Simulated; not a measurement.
# Geometry relaxation of Si$_{2}$HS (charge −1)

- system: Si$_{2}$HS, charge −1
- method: RKS PBE0-D4/def2-TZVPD

Figures and captions count atoms from 1; the log counts them from 0 in places.

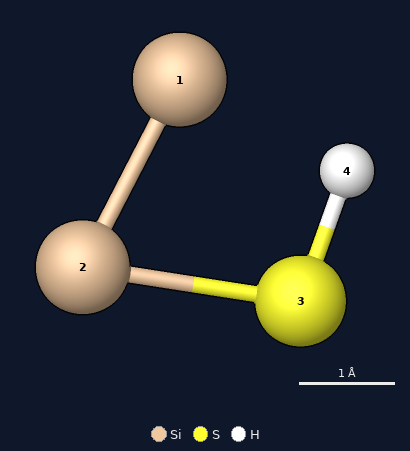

Figure 1. The starting structure (ball-and-stick view, seen at a tilt; atoms are numbered from 1 in the order of the input).

The input:
```yaml
crystal:
  periodic: [false, false, false]
  atoms:
    - {symbol: Si, position_ang: [-1.223033, -0.258600, 0.656810]}
    - {symbol: Si, position_ang: [-0.414464, 1.593530, -0.274302]}
    - {symbol: S, position_ang: [1.162958, -0.114639, -0.518023]}
    - {symbol: H, position_ang: [0.474539, -1.220290, 0.135516]}
basis:
  gaussian: {orbitals: def2-TZVPD}
total_charge: -1
hamiltonian: {xc: pbe0, dispersion: d4}
relax: {f_tol: 0.005, max_steps: 200}
```

Hardware: 2 threads of Intel Xeon @ 2.50GHz, 11 GiB of memory available, shared host.

Command:
```bash
dft run in.yaml --threads 2 --pin off --events-out ev --progress --plain --max-ram 4352MiB
```

Output:
```
Functional definition: PBE0
  name "PBE0"
  cite "Adamo & Barone, J. Chem. Phys. 110, 6158 (1999) doi:10.1063/1.478522"
  cite "Perdew, Burke & Ernzerhof, Phys. Rev. Lett. 77, 3865 (1996) doi:10.1103/PhysRevLett.77.3865"
  parent pbe
  parameter a = 0.25
  parameter kappa = 0.804
  parameter beta = 0.06672455060314922
  exchange = (1 - a)*pbe_x(kappa = kappa, mu = beta*pi^2/3) + a*exact_x
  correlation = pbe_c(beta = beta)
958 factors; their error is unknown
mean field evaluation 1: about -26595.8166 eV, gradient 1.6e1 eV
mean field evaluation 2: about -26593.5884 eV, gradient 3.0e1 eV
mean field evaluation 4: about -26596.7165 eV, gradient 2.0e0 eV
mean field evaluation 8: about -26596.7737 eV, gradient 2.5e-2 eV
mean field -26596.77368342 eV, -977.4134049249 hartree, gradient 3.2e-5 eV, S^2 0.000000; 0 other end points of the search recorded, 0 dependent functions left out
the calculation of the forces begins
reference -26596.77371619 eV, -977.4134061293 hartree; 23, 23 occupied and 118, 118 virtual orbitals, 958 factors
relax step   1: F+E_penalty+E_count = -26596.91674471 eV  Δ(F+E_penalty+E_count) = +0.000e0 eV  max|allowed force component| = 6.264e-1 eV/Å  Δτ_max = 0.0000 Å  (30 SCF iters, accepted)
these checks for a lower state are left out or cut short: starts, cluster_reference, orbital_swaps, neighbouring_geometries, increment
958 factors; their error is unknown
mean field evaluation 16: about -26596.7520 eV, gradient 1.6e0 eV
mean field -26596.79843626 eV, -977.4143145751 hartree, gradient 1.9e-5 eV, S^2 0.000000; 0 other end points of the search recorded, 0 dependent functions left out
the calculation of the forces begins
reference -26596.79846906 eV, -977.4143157805 hartree; 23, 23 occupied and 118, 118 virtual orbitals, 958 factors
relax step   2: F+E_penalty+E_count = -26596.94154359 eV  Δ(F+E_penalty+E_count) = -2.480e-2 eV  max|allowed force component| = 2.294e-1 eV/Å  Δτ_max = 0.0192 Å  (35 SCF iters, accepted)
these checks for a lower state are left out or cut short: starts, cluster_reference, orbital_swaps, neighbouring_geometries, increment
958 factors; their error is unknown
mean field -26596.80307504 eV, -977.4144850472 hartree, gradient 1.8e-5 eV, S^2 0.000000; 0 other end points of the search recorded, 0 dependent functions left out
the calculation of the forces begins
reference -26596.80310786 eV, -977.4144862534 hartree; 23, 23 occupied and 118, 118 virtual orbitals, 958 factors
relax step   3: F+E_penalty+E_count = -26596.94626303 eV  Δ(F+E_penalty+E_count) = -4.719e-3 eV  max|allowed force component| = 5.955e-2 eV/Å  Δτ_max = 0.0130 Å  (35 SCF iters, accepted)
these checks for a lower state are left out or cut short: starts, cluster_reference, orbital_swaps, neighbouring_geometries, increment
958 factors; their error is unknown
mean field evaluation 32: about -26596.8043 eV, gradient 7.2e-2 eV
mean field -26596.80430206 eV, -977.4145301394 hartree, gradient 1.8e-5 eV, S^2 0.000000; 0 other end points of the search recorded, 0 dependent functions left out
the calculation of the forces begins
reference -26596.80433493 eV, -977.4145313470 hartree; 23, 23 occupied and 118, 118 virtual orbitals, 958 factors
relax step   4: F+E_penalty+E_count = -26596.94760119 eV  Δ(F+E_penalty+E_count) = -1.338e-3 eV  max|allowed force component| = 4.437e-2 eV/Å  Δτ_max = 0.0155 Å  (35 SCF iters, accepted)
these checks for a lower state are left out or cut short: starts, cluster_reference, orbital_swaps, neighbouring_geometries, increment
958 factors; their error is unknown
mean field -26596.80498298 eV, -977.4145551624 hartree, gradient 2.2e-5 eV, S^2 0.000000; 0 other end points of the search recorded, 0 dependent functions left out
the calculation of the forces begins
reference -26596.80501587 eV, -977.4145563712 hartree; 23, 23 occupied and 118, 118 virtual orbitals, 958 factors
relax step   5: F+E_penalty+E_count = -26596.94841979 eV  Δ(F+E_penalty+E_count) = -8.186e-4 eV  max|allowed force component| = 2.671e-2 eV/Å  Δτ_max = 0.0226 Å  (35 SCF iters, accepted)
these checks for a lower state are left out or cut short: starts, cluster_reference, orbital_swaps, neighbouring_geometries, increment
958 factors; their error is unknown
mean field -26596.80505142 eV, -977.4145576778 hartree, gradient 1.5e-5 eV, S^2 0.000000; 0 other end points of the search recorded, 0 dependent functions left out
the calculation of the forces begins
reference -26596.80508433 eV, -977.4145588870 hartree; 23, 23 occupied and 118, 118 virtual orbitals, 958 factors
relax step   6: F+E_penalty+E_count = -26596.94849375 eV  Δ(F+E_penalty+E_count) = -7.395e-5 eV  max|allowed force component| = 5.510e-3 eV/Å  Δτ_max = 0.0044 Å  (30 SCF iters, accepted)
these checks for a lower state are left out or cut short: starts, cluster_reference, orbital_swaps, neighbouring_geometries, increment
958 factors; their error is unknown
mean field -26596.80505044 eV, -977.4145576417 hartree, gradient 3.3e-5 eV, S^2 0.000000; 0 other end points of the search recorded, 0 dependent functions left out
the calculation of the forces begins
reference -26596.80508334 eV, -977.4145588509 hartree; 23, 23 occupied and 118, 118 virtual orbitals, 958 factors
relax step   7: F+E_penalty+E_count = -26596.94849589 eV  Δ(F+E_penalty+E_count) = -2.141e-6 eV  max|allowed force component| = 8.774e-4 eV/Å  Δτ_max = 0.0004 Å  (24 SCF iters, accepted)
958 factors; their error is unknown
mean field evaluation 64: about -26596.8050 eV, gradient 1.5e-2 eV
```

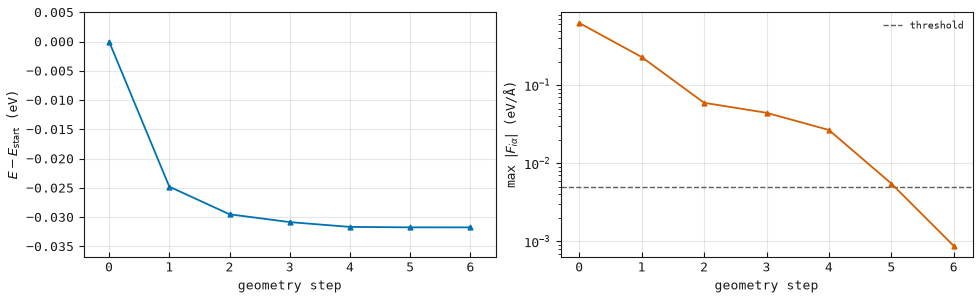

Figure 2. Progress of the relaxation, step by step (the first geometry is step 0 here and step 1 in the log).

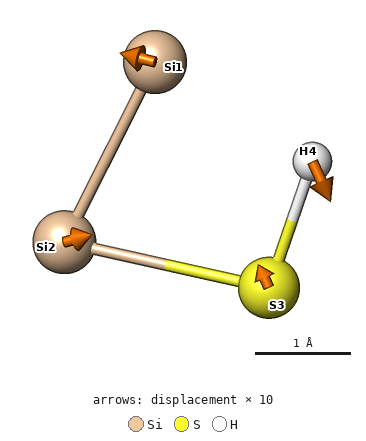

Figure 3. The starting structure with the displacements as orange arrows, magnified 10 times (ball-and-stick view, seen at a tilt). The two geometries are laid on each other by the best rigid fit. Over 6 geometry steps the energy falls by 0.032 eV. The largest force component goes from 0.63 to 0.00088 eV/Å. H4 moves most after the best rigid fit: 0.047 Å. Largest moves by element: H 0.047 Å, Si 0.041 Å, S 0.028 Å. Among the contacts that change: S3–H4 1.457 → 1.406 Å, Si2–S3 2.338 → 2.291 Å, Si1–Si2 2.225 → 2.191 Å. Among the angles that change: Si2–S3–H4 100.9° → 103.3°. (Atoms are counted from 1 in the order of the input.)

```
mean field -26596.80505044 eV, -977.4145576417 hartree, gradient 3.3e-5 eV, S^2 0.000000; 1 other end points of the search recorded, 0 dependent functions left out
the calculation of the forces begins
reference -26596.80508334 eV, -977.4145588509 hartree; 23, 23 occupied and 118, 118 virtual orbitals, 958 factors
Total energy: -26596.94852879 eV, -977.4198303740 hartree
Atom 0 at    -1.251640    -0.229727     0.661865 Å, force    -0.000047    -0.000772     0.000251 eV/Å
Atom 1 at    -0.403525     1.562042    -0.270199 Å, force     0.000497     0.000734    -0.000454 eV/Å
Atom 2 at     1.138241    -0.116781    -0.505640 Å, force    -0.000877    -0.000509     0.000568 eV/Å
Atom 3 at     0.516924    -1.215533     0.113975 Å, force     0.000427     0.000547    -0.000365 eV/Å
Dipole moment:     0.205597    -0.139077    -0.056458 e Å
```

Trajectory as extended XYZ (Å, eV, eV/Å), 7 frames, from step=1 to step=7:
```
4
Properties=species:S:1:pos:R:3:forces:R:3 step=1 energy=-26596.91674
Si   -1.2230   -0.2586    0.6568    0.2452   0.3664  -0.2246
Si   -0.4145    1.5935   -0.2743    0.0865  -0.6264   0.1440
S     1.1630   -0.1146   -0.5180   -0.5933  -0.1620   0.3295
H     0.4745   -1.2203    0.1355    0.2615   0.4220  -0.2489
4
Properties=species:S:1:pos:R:3:forces:R:3 step=2 energy=-26596.94154
Si   -1.2125   -0.2520    0.6499    0.0158   0.0926  -0.0349
Si   -0.4091    1.5753   -0.2715    0.0701  -0.1892   0.0226
S     1.1455   -0.1129   -0.5102   -0.2294  -0.0782   0.1320
H     0.4761   -1.2104    0.1319    0.1435   0.1748  -0.1198
4
Properties=species:S:1:pos:R:3:forces:R:3 step=3 energy=-26596.94626
Si   -1.2187   -0.2473    0.6514   -0.0596   0.0071   0.0262
Si   -0.4027    1.5641   -0.2712    0.0078   0.0106  -0.0069
S     1.1367   -0.1119   -0.5064   -0.0054  -0.0303   0.0115
H     0.4846   -1.2048    0.1262    0.0571   0.0126  -0.0308
4
Properties=species:S:1:pos:R:3:forces:R:3 step=4 energy=-26596.94760
Si   -1.2315   -0.2398    0.6553   -0.0444  -0.0093   0.0238
Si   -0.4018    1.5622   -0.2710   -0.0110   0.0356  -0.0053
S     1.1350   -0.1123   -0.5054    0.0274  -0.0433  -0.0002
H     0.4983   -1.2101    0.1212    0.0280   0.0170  -0.0183
4
Properties=species:S:1:pos:R:3:forces:R:3 step=5 energy=-26596.94842
Si   -1.2513   -0.2314    0.6622   -0.0005   0.0026  -0.0005
Si   -0.4017    1.5596   -0.2704   -0.0137   0.0201   0.0006
S     1.1384   -0.1160   -0.5060    0.0164   0.0040  -0.0090
H     0.5146   -1.2122    0.1141   -0.0022  -0.0267   0.0089
4
Properties=species:S:1:pos:R:3:forces:R:3 step=6 energy=-26596.94849
Si   -1.2514   -0.2298    0.6618    0.0004   0.0044  -0.0015
Si   -0.4035    1.5625   -0.2703   -0.0023  -0.0055   0.0027
S     1.1379   -0.1168   -0.5054    0.0039   0.0013  -0.0022
H     0.5171   -1.2158    0.1140   -0.0019  -0.0002   0.0010
4
Properties=species:S:1:pos:R:3:forces:R:3 step=7 energy=-26596.94850
Si   -1.2516   -0.2297    0.6619    0.0000  -0.0008   0.0003
Si   -0.4035    1.5620   -0.2702    0.0005   0.0007  -0.0005
S     1.1382   -0.1168   -0.5056   -0.0009  -0.0005   0.0006
H     0.5169   -1.2155    0.1140    0.0004   0.0005  -0.0004
```

Key numbers:

| quantity | value |
| --- | --- |
| outcome | converged |
| total energy | −26596.9485 eV |
| mean-field energy | −26596.8051 eV |
| dispersion energy | −0.1434 eV |
| SCF solution under orbital rotations | stable |
| largest force (length of the vector) at the end | 0.001 eV/Å |
| wall time | 23 s (CPU time 42 s) |
| peak memory | 0.32 GiB |
